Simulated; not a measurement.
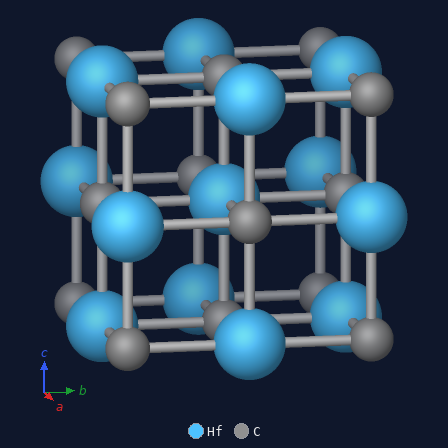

System: HfC, space group Fm-3m (No. 225). The picture shows the conventional cell.

Structure:
```
Hf C
1.0
     0.00000    2.32500    2.32500
     2.32500    0.00000    2.32500
     2.32500    2.32500    0.00000
Hf C
1 1
Direct
  0.50000 0.50000 0.50000
  0.00000 0.00000 0.00000
```

Calculation: all-electron LAPW DFT, spinors without magnetism; energies at scaled volumes of the given cell, shape and fractions fixed, counted from the fit's minimum, third-order Birch-Murnaghan fit. Level: RPBE-LYP, spin-orbit coupling, no spin polarisation.

k mesh 8×8×8; occupations Gaussian; smearing width 0.025 eV; potentials all electron LAPW, scalar relativistic; program settings basis error eV/atom 0.002.

Predict the energy and pressure against volume. The volume takes the values 11.81, 12.07, 12.32, 12.57, 12.82, 13.07, 13.32 Å³/atom.

A third-order Birch–Murnaghan fit gives V0 = 13.19 Å³/atom, B0 = 208 GPa and B′ = 4.1. The energy is 112 meV/atom at volume 11.81 Å³/atom and 1 meV/atom at 13.32 Å³/atom; the lowest computed point is at volume 13.07 Å³/atom (1 meV/atom). The pressure falls from 28.69 GPa at volume 11.81 Å³/atom to −2.09 GPa at 13.32 Å³/atom, and changes sign near 13.19 Å³/atom.

```
volume (Å³/atom)  energy (meV/atom)  pressure (GPa)
           11.81                112           28.69
           12.07                 72           22.23
           12.32                 42           16.37
           12.57                 21           11.07
           12.82                  7            6.26
           13.07                  1            1.89
           13.32                  1           -2.09
```

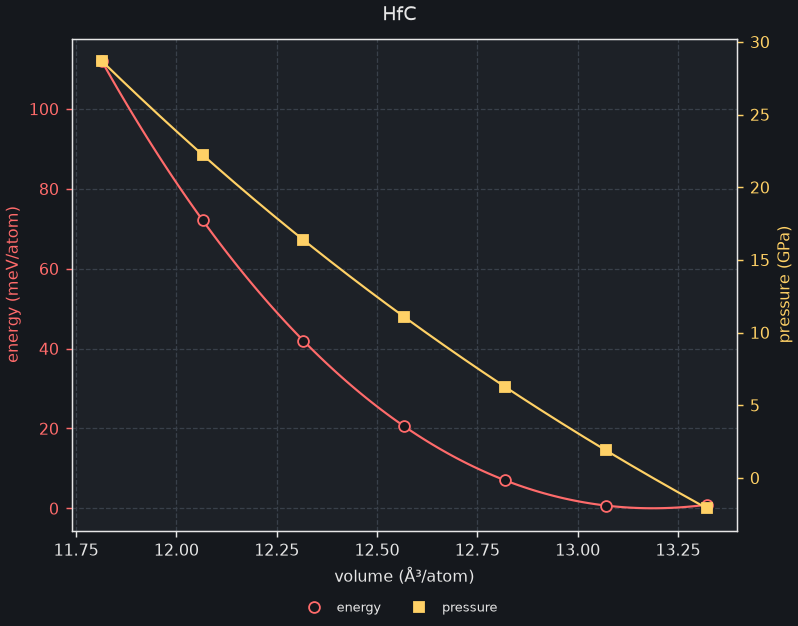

Timing: the RPBE-LYP equation of state with spin-orbit coupling behind this (2 atoms in its input) took 6.6 min of wall time on one thread of Arm Neoverse V2. The host was shared, so the time is rough. The program was a development build.
